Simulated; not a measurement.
# AgP2 (P2_1/c): Bi_P, q = 0, part 2 of 2

Aim: the structure, spin and electronic states of Bi_P in AgP2 (P2_1/c) with charge 0. The model is a cell of 48 host atoms with 1 P taken out and 1 Bi put in.

Plane-wave PAW DFT, PBEsol; relaxation and single points of a defect supercell.

So far: Starting point; Geometry, PBEsol.

## (2) Geometry, PBEsol (continued)

Level of this step: plane-wave PAW DFT, PBEsol; relaxation of all atoms of a defect supercell.

The steps of the relaxation:

| step | energy less that of the first step (eV) | largest force component (eV/Å) |
| --- | --- | --- |
| 1 | 0.0000 | 6.1576 |
| 2 | -3.3667 | 1.5076 |
| 3 | -4.3116 | 0.6666 |
| 4 | -4.6496 | 0.2892 |
| 5 | -4.7394 | 0.1224 |
| 6 | -4.7393 | 0.3610 |
| 7 | -4.7394 | 0.1225 |
| 8 | -4.7394 | 0.3612 |
| 9 | -4.7740 | 0.0328 |
| 10 | -4.7821 | 0.0482 |
| 11 | -4.7851 | 0.0377 |
| 12 | -4.7871 | 0.0203 |
| 13 | -4.7879 | 0.0100 |

Relaxation steps 6, 8 were tried and not accepted.

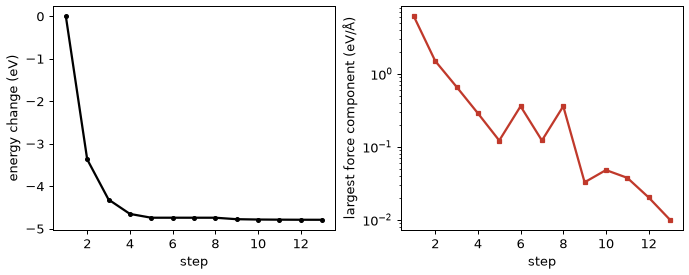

Energy and largest force along the relaxation.

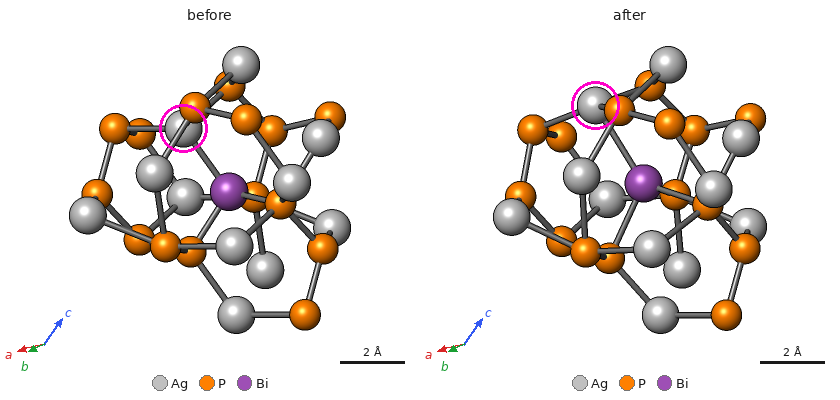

Before and after: the atoms that start within 5 Å of the centre. Ag16, which moves most, is ringed if it is among them.

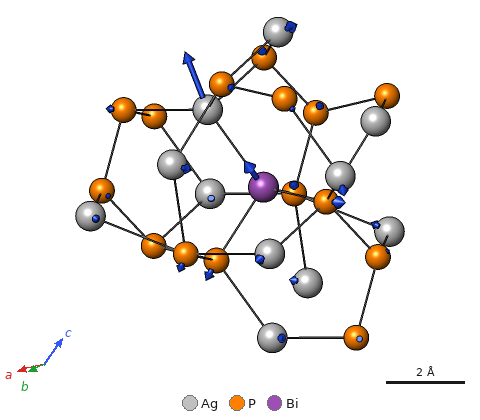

Displacements in the relaxation from the typed sites near the centre, exaggerated, the mean shift taken out; the longest in the cell stands for 0.84 Å.

The atoms that moved most (Å, from the sites as typed, ahead of the random displacement, the mean shift of all atoms taken out):

```csv
atom,dx,dy,dz,length
Ag16,0.401,0.709,0.214,0.842
Bi30,0.289,0.160,0.274,0.429
P34,0.201,-0.204,-0.092,0.300
Ag6,-0.033,0.114,-0.253,0.279
P21,-0.119,-0.140,0.122,0.221
Ag8,-0.022,-0.207,0.031,0.211
Ag14,0.024,-0.099,0.174,0.202
Ag9,-0.061,-0.019,-0.187,0.197
```

The largest force component ends at 0.0100 eV/Å, within the tolerance of 0.02 eV/Å. The energy fell by 4.79 eV, counted from the randomly displaced start.

Neighbours of Bi30 at the end:

```csv
atom,distance (Å)
P34,2.596
P21,2.614
P37,2.636
Ag16,2.898
P46,3.383
P42,3.408
Ag9,3.453
Ag1,3.488
```

## (3) Levels and charges at this geometry

This run also reports how far each state near the gap is spread, and the spin density at the nuclei.

q0_M2.point/input.yaml reads:

```yaml
crystal:
  checkpoint: "../q0_M2.relax.run"
  host: checkpoint
basis:
  ecutwfc: 420
  xc_grid: 2
hamiltonian:
  xc: pbesol
kpoints:
  mp_grid: { grid: [1, 1, 1] }
magnetization:
  spin_polarized: true
  initial_magnetization: 2
  spin_locking: { lock_magnetization: hard }
scf:
  occupations: { method: fixed }
  max_iter: 100
output:
  forces: true
  eigenvalues: true
  charged_corrections:
    epsilon: [[14.66, 0.0, -0.04], [0.0, 16.75, 0.0], [-0.04, 0.0, 15.66]]
    static_epsilon: [15.1, 17.79, 16.13]
    defect_position: [0.254873, 0.502088, 0.341216]
  eigenstates: { localisation: true }
  populations: true
  efg: {}
  band_densities: [{ bands: [v1, v1] }, { bands: [c1, c1] }]
  write_density: true
  write_potential: true
  volumetric_format: npy
checkpoint:
  read: "../q0_M2.relax.run"
  write: "../q0_M2.point.run"
  compress: false
  write_wavefunctions: false
  write_every: 100000
```

The run is started by

```
$ dft run input.yaml --threads 4 --pin off --max-ram 6594MiB --backend cpu --events-out ev --progress --plain --runs-dir out
```

Numbers of over 12 decimals in the logs are rounded to 6 here.

What it wrote:

```text
[...]
crystal.checkpoint: the structure is that of <dir>, a `relax` run, at its step 13: its result, under pbesol at a charge of 0 e; 48 atoms read, 0 with a starting moment; crystal.structure_sha256 for this input is
Ag, Bi: output.efg is read without spin–orbit coupling, which moves field gradients at and beside such atoms by some per cent and up to a factor of two; PAW files take it under magnetization.noncollinear and magnetization.spin_orbit
[...]
Crystal: 48 atoms, lattice volume = 876.677 Å³
Basis set: ecut = 420 eV, 17181 PW (Γ), exchange–correlation on 180×128×180 points (8 copies of the dense FFT grid, shifted against one another)
Bands: 286, of which v1, the nominal top of the filled ones, is band 237 counted from 1 (236 counted from 0)
Symmetry: 1 space group operations
[...]
k-points: 1
[...]
Stability of the state it starts from, as read at its close in the collinear treatment: not read negative (Ritz values of 1 − χ₀K, real part plus size of imaginary part, from 1.1 to 1.4, by its mixing steps under no symmetry); [...]
Starting moments: Σ|m| = 2 μB on 48 of 48 sites; this step starts from the density that it was given
[...]
SCF iter   1: F=—  HF=-155539.556646 eV  |F-HF|=—  |Δ(HF+E_count)|=         —  Δρ=1.03e-6 (↑1.01e-6 ↓1.03e-6)  dr2=4.14e-8  dr2_m=2.84e-10  M=2.000 μB ∫|m|=2.061 μB  β_m=0.30  ethr=2.77e-11  ⟨swp⟩=3.5  Hψ=1426  notcnv=0
[...]
SCF iter   2: F=-155539.556646 eV  HF=-155539.556646 eV  |F-HF|=4.74e-9  |Δ(HF+E_count)|=   5.53e-9  Δρ=4.95e-7 (↑4.95e-7 ↓4.95e-7)  dr2=1.11e-8  dr2_m=1.59e-10  M=2.000 μB ∫|m|=2.061 μB  ethr=8.74e-12  ⟨swp⟩=8.0  Hψ=3098  notcnv=0
SCF 1 converged in 2 iterations: F = -155539.556646 eV  dr2 = 1.11e-8
[...]
SCF converged after 2 iterations
[...]
Magnetization: 2.0000 μB (238.0000 up, 236.0000 down)
Absolute magnetization: 2.0674 μB (∫|ρ↑−ρ↓|, with the PAW one-centre terms)
[...]
Per-site moments (μB) at R_I (Å): [(0.021309, 1.010024), (0.0082866, 1.007448), (0.012572, 1.003382), [... 45 left out ...]
Free energy (F): -155539.556646 eV
[...]
Internal energy: -155539.556646 eV  (E = F + TS)
E sigma→0 (E₀):  -155539.556646 eV
Fermi energy:    11.115635 (↑ 11.574106, ↓ 10.486342) eV
[...]
--- Forces (eV/Å), atoms counted from 1 ---
  atom   1  Ag    -0.00012327     0.00153351     0.00020505
  atom   2  Ag    -0.00126830    -0.00254210    -0.00130984
  [... 13 atoms left out ...]
  atom  16  Ag    -0.00564564    -0.00669178     0.00431080
  [... 4 atoms left out ...]
  atom  21  P      0.00048051     0.00533085     0.00317786
  [... 3 atoms left out ...]
  atom  25  P      0.00225416     0.00366288    -0.00083622
  [... 1 atom left out ...]
  atom  27  P      0.00481942    -0.00595727    -0.00014517
  [... 2 atoms left out ...]
  atom  30  Bi     0.00860845     0.00363098    -0.00276952
  [... 3 atoms left out ...]
  atom  34  P     -0.00075176     0.00182364     0.01004349
  [... 2 atoms left out ...]
  atom  37  P      0.00032510    -0.00881650     0.00499528
  [... 3 atoms left out ...]
  atom  41  P     -0.00154786     0.00229407    -0.00629116
  [... 4 atoms left out ...]
  atom  46  P      0.00557840     0.00454158     0.00302309
  [... 2 atoms left out ...]
  max |Σ_I F_I| component: 3.07e-5 eV/Å
--- PAW observables at the nuclei: V_zz in 10²¹ V/m², potentials from the cell's mean, atoms counted from 1 ---
  atom   1  Ag V_zz =    -6.062080   η = 0.7644   by run symmetry: allowed
            electrostatic potential = -7476.224687 V   contact ρ = 946999.749241 e/Å³   contact ρ_s (e/Å³): all electrons +0.123625, valence +0.171213
  [... 28 lines on atoms farther from the defect left out ...]
  atom  16  Ag V_zz =    -9.018849   η = 0.6600   by run symmetry: allowed
[...]
atom  21  P  V_zz =    +5.401987   η = 0.9578   by run symmetry: allowed
[...]
atom  25  P  V_zz =    -7.150864   η = 0.1289   by run symmetry: allowed
[...]
atom  27  P  V_zz =    -6.054850   η = 0.5153   by run symmetry: allowed
[...]
atom  30  Bi V_zz =   -26.769398   η = 0.6937   by run symmetry: allowed
[...]
atom  34  P  V_zz =    +7.708813   η = 0.5813   by run symmetry: allowed
[...]
atom  37  P  V_zz =    +6.417465   η = 0.9770   by run symmetry: allowed
[...]
atom  41  P  V_zz =    -7.927389   η = 0.9589   by run symmetry: allowed
[...]
atom  46  P  V_zz =    -7.685660   η = 0.8020   by run symmetry: allowed
[...]
--- Band table (eV) ---
[...]
--- Löwdin populations: 48 sites ---
  site symbol       q [e]    m [muB]
     0     Ag     18.4612     0.0212
     1     Ag     18.4445     0.0079
  [... 13 atoms left out ...]
    15     Ag     18.5244     0.0363
  [... 4 atoms left out ...]
    20      P      5.0563     0.0817
  [... 3 atoms left out ...]
    24      P      4.9240     0.0338
  [... 1 atom left out ...]
    26      P      4.9257     0.0569
  [... 2 atoms left out ...]
    29     Bi     14.7077     0.0550
  [... 3 atoms left out ...]
    33      P      5.4114     0.0608
  [... 2 atoms left out ...]
    36      P      5.4095     0.0249
  [... 3 atoms left out ...]
    40      P      5.2832     0.0268
  [... 4 atoms left out ...]
    45      P      5.2837     0.0244
  [... 2 atoms left out ...]
  spilling = 0.010475 (of n_electrons = 474.000000)
--- Band densities, each state counted as filled ---
  window                                       electrons  max residual (eV)  cut levels
  bands: [v1, v1]                    1.000000 + 1.000000             2.0e-5           0
  bands: [c1, c1]                    1.000000 + 1.000000             1.9e-5           0
```

It took 9.5 s on 4 threads of AMD EPYC 9R45, shared host; peak memory 1.8 GiB.

States next to the filling edge at the first k-point, on the run's own zero (eigenstates.tsv). The participation number counts the atoms that a state is spread over, of 48; bands count from 0.

```csv
spin,band,energy (eV),occupation,participation,largest share on,share
down,230,9.949,1.00,34.7,P45,0.07
down,231,9.968,1.00,39.7,P22,0.05
down,232,10.026,1.00,28.5,P40,0.06
down,233,10.120,1.00,33.4,P47,0.07
down,234,10.351,1.00,39.6,P18,0.05
down,235,10.486,1.00,38.6,P48,0.06
down,236,10.657,0.00,43.1,P21,0.04
down,237,11.670,0.00,42.5,P22,0.04
down,238,11.805,0.00,35.6,Bi30,0.06
down,239,11.924,0.00,40.6,P25,0.04
down,240,11.944,0.00,39.1,P22,0.05
up,232,9.995,1.00,27.5,P40,0.07
up,233,10.082,1.00,32.4,P47,0.07
up,234,10.313,1.00,39.5,P18,0.05
up,235,10.448,1.00,38.5,P48,0.06
up,236,10.586,1.00,43.4,P21,0.04
up,237,11.574,1.00,40.7,P22,0.04
up,238,11.760,0.00,37.4,Bi30,0.06
up,239,11.878,0.00,40.2,P25,0.04
up,240,11.898,0.00,39.0,P22,0.05
up,241,11.980,0.00,41.2,P17,0.04
up,242,12.008,0.00,32.7,P25,0.06
```

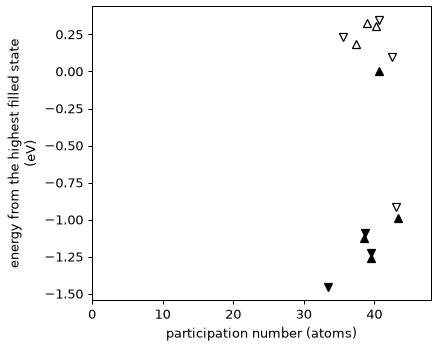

States next to the filling edge at the first k-point: energy against spread. Filled marks are occupied, open marks empty; triangles up and down are the spins.

Under PBEsol at the zone centre alone, the highest filled state is spin up, spread over 41 of 48 atoms, and the lowest empty one, 0.92 eV below it, is spin down, spread over 43 of 48 atoms.

Valence electrons by atom (Löwdin), nearest atoms first, with the excess over far atoms of the same element, which can also hold differences between inequivalent host sites (the log counts sites from 0):

```
atom  distance from the centre (Å)  electrons  excess
Bi30                          0.43     14.708       -
 P37                          2.33      5.410   0.298
 P21                          2.44      5.056  -0.055
 P34                          2.50      5.411   0.300
Ag16                          3.27     18.524   0.074
 P46                          3.45      5.284   0.172
 P27                          3.50      4.926  -0.186
 Ag1                          3.50     18.461   0.011
```

The largest moments in the atoms' spheres: P22 0.04, P20 0.04, P21 0.04, P34 0.03, P38 0.03, P48 0.03 μB.

Contact couplings A = (2/3) μ0 ge μB gN μN ρs / (2S h), for each element's most abundant magnetic isotope:

```
atom  isotope  distance from the centre (Å)  contact spin density (e/Å³)  A (MHz)
 P48      31P                          4.34                         1.52    203.9
 P45      31P                          6.09                         1.23    165.7
Bi30    209Bi                          0.43                         3.00    162.5
 P34      31P                          2.50                         1.19    160.0
 P22      31P                          4.74                         1.17    157.7
 P38      31P                          5.18                         1.05    140.4
 P35      31P                          6.05                        0.909    121.9
 P27      31P                          3.50                        0.846    113.5
 P42      31P                          3.81                        0.781    104.8
 P40      31P                          6.66                        0.552     74.0
```

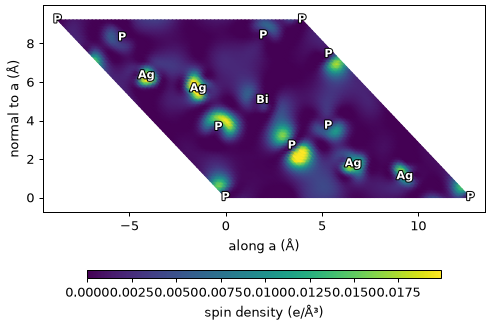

Spin density in the ac plane at fractional y = 0.505, through the centre, with atoms of Ag and P and Bi within 0.45 Å of it.

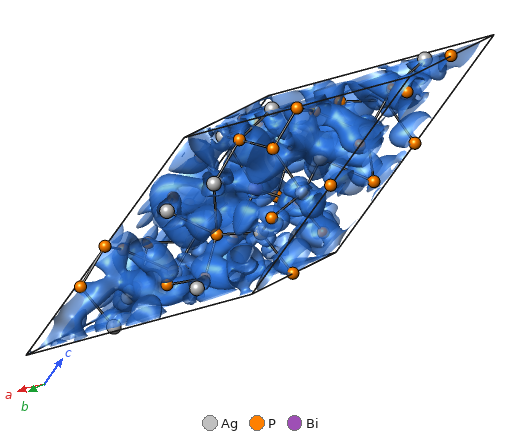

Surface of spin density = 0.0028 e/Å³, which holds about 70 % of the integral of its size. Bonds to atoms that aren't drawn are left out.

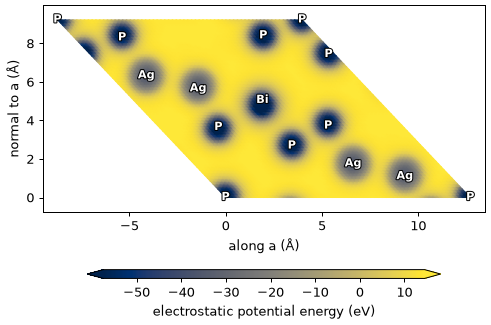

Electrostatic potential energy in the ac plane at fractional y = 0.505, through the centre, with atoms of Ag and P and Bi within 0.45 Å of it. With pseudopotentials it is smooth inside the atoms' cores, unlike the true potential.

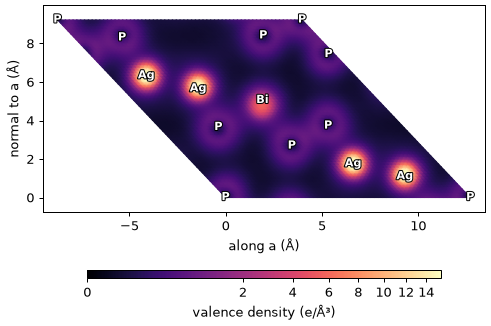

Valence density in the ac plane at fractional y = 0.505, through the centre, with atoms of Ag and P and Bi within 0.45 Å of it. It is the smooth field of the valence electrons, not physical close to the nuclei. The colour scale is stretched toward low values.

## (4) Summary of results

```
charge                                                                 : 0
total moment                                                           : 2.00 μB, locked in the input
energy over the lowest state of this charge, uncorrected               : 1.01 eV
energy gained in the first finished relaxation of this state as set up : 4.79 eV, from the randomly displaced start
largest displacement from the ideal sites                              : 0.84 Å
neighbours of Bi30                                                     : P 2.60, P 2.61, P 2.64, Ag 2.90, P 3.38, P 3.41, Ag 3.45 Å
move of Bi30 off its site                                              : 0.43 Å
highest filled state at the first k-point                              : spin up, spread over 41 of 48 atoms
lowest empty state at the first k-point                                : 0.92 eV below it, spin down, spread over 43 of 48 atoms
```

What this shows: At charge 0 the cell relaxes by 4.79 eV from its start (a figure that depends in part on that start) in its first finished relaxation; after the last one (PBEsol) atoms stand up to 0.84 Å from the ideal sites; at the first k-point the highest filled state is spread over 41 of 48 atoms and the lowest empty one lies 0.92 eV below it. Another run of this charge, with another spin or start, lies 1.01 eV lower under PBEsol at the zone centre alone, so this is not the ground state. The energy fell by 4.788 eV from the randomly displaced start; against the sites as typed, Ag16 ends farthest off, by 0.84 Å, once the mean shift is taken out. Under PBEsol the spin or a carrier reads as spread out; as far as it is, those hyperfine couplings shrink as the cell grows and aren't those of a centre alone. What this leaves open: sampling at the zone centre alone can move energies of charged and open-shell states by tenths of an eV or more in cells of this size; PBEsol makes the gap too small and tends to spread out bound carriers; spin–orbit coupling, which can matter with heavy atoms, is left out.

[Logs are printed without paths, hosts, clocks, repeated set-up lines and the standing remarks that a program may print on its own settings, such as how far it seeks lower states.]

[Hosts, paths, dates, database ids (printed as entryN), source tags and the programs' standing remarks are cut or masked in the printed files.]

[A defect's name tells the site on which it was built; relaxed atoms can leave that site.]

[For some hosts the program warned that the k-mesh of the response run may be too coarse for force constants and the static dielectric constant; such warnings are not shown here.]
